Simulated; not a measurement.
# Majority and minority states of MnIn₂Se₄

MnIn₂Se₄ (space group R3m, No. 160); a = 4.212 Å and c = 40.241 Å. An LDA calculation by the program (a plane-wave cutoff of 420 eV and 12 × 12 × 12 k-points); the density of states was taken on 16 × 16 × 16 k-points. Moments: Mn 4.0 μB, on a single atom of the cell; whether another order lies lower isn't shown here.

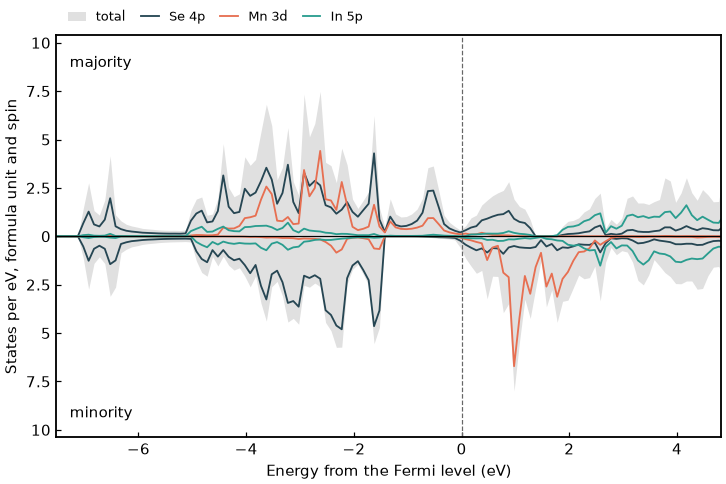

The net spin moment, the surplus of filled majority states, is 4.73 μB per formula unit. At the Fermi level the two spins have 0.37 (majority) and 0.72 (minority) states per eV and formula unit. Minority states prevail there. Averaged over filled and empty states, the Mn 3d states of the two spins are centred at −2.6 and 0.9 eV, an exchange splitting of 3.5 eV. Counted by oxidation states the compound could be an insulator: the functional, the spins all set parallel and the symmetry of the cell can each close such a gap in a calculation.

Spin–orbit coupling is left out; with Se and In it would split and shift some states. The run says nothing on whether this crystal structure is the stable one.

Run time: 9.1 min on 4 threads of Arm Neoverse V1, shared host (SCF and DOS, LDA, spin-polarised, MnIn2Se4, 7 atoms, k-mesh 12×12×12, cutoff 420 eV, dense mesh 16×16×16).
